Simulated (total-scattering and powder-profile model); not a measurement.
# Peak widths in the powder pattern of BiPO₄: size and strain

BiPO₄ (space group P2₁/c, No. 14), a = 6.476 Å, b = 6.941 Å, c = 8.177 Å and β = 126.6°. The lines were simulated for neutrons of 2.41 Å with everything equal but the crystallites: large ones, ones of 100 nm and 50 nm, and ones with a microstrain of 0.2 %. The left panel shows the shape that the simulation gives one line, without its neighbours; the right one shows the widths of all lines.

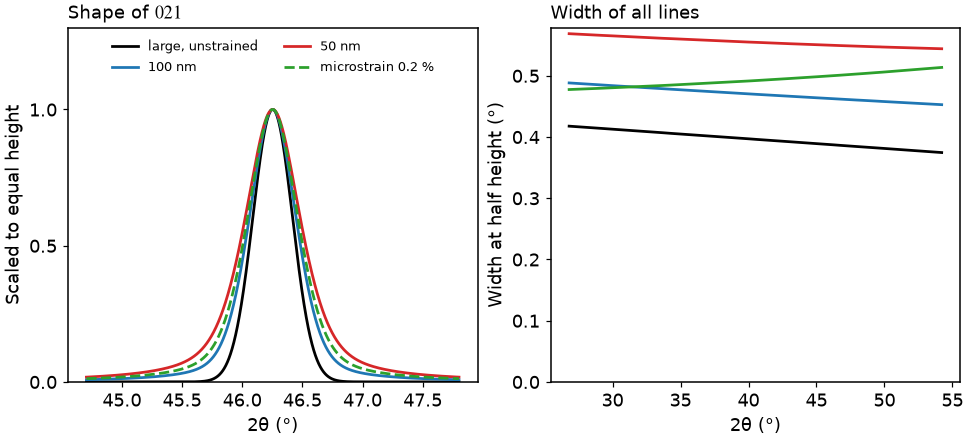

(021) at 46.3° is 0.387° wide for large, unstrained crystallites, which is the instrument's share, and 0.550° for crystallites of 50 nm. Scherrer's formula D = 0.9λ/(β cos θ), with the difference of 0.162° as β, gives 83 nm against the 50 nm put in; the two widths don't simply add, since the instrument's part is Gaussian and that of the size Lorentzian. Microstrain, a spread of the lattice constants, broadens lines by 4ε tan θ and so acts most at high angles (0.477° to 0.513° wide over this range at 0.2 %), while the size broadens them by 1/cos θ, nearly evenly at low angles. That difference tells the two apart.

Measured cost of a run of the study that this comes from (pymatgen, X-ray powder pattern, BiPO4): 1.3 s on 1 thread of Arm Neoverse V2, shared host.
